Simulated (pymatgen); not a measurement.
# Site occupancy in a powder pattern: Ga for In in Nb₂InC

Nb₂InC, hexagonal, space group P6₃/mmc (No. 194), a = 3.194 Å and c = 14.454 Å (computed by DFT). Kinematic patterns for neutrons of 2.0775 Å, with 40 % of the In atoms replaced at random by Ga. Each pattern is scaled to its strongest line.

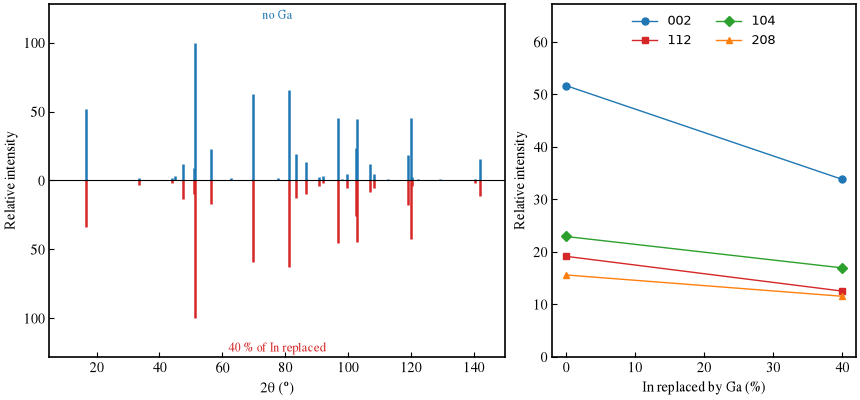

(002) at 16.53° changes most, from 52 % of the strongest line to 34 %. For neutrons In has a scattering length of 4.1 fm and Ga one of 7.3 fm, so the site's average goes to 5.4 fm. The cell was kept fixed, so the lines stay where they are; in a real solid solution the lattice constants would change too and shift them. Whether Nb₂InC takes this structure at room conditions isn't tested here.

Measured cost of the runs behind these results (pymatgen, neutron powder pattern, Nb2InC): 2 runs, 1.3 s each, on 1 thread of Arm Neoverse V2, shared host.
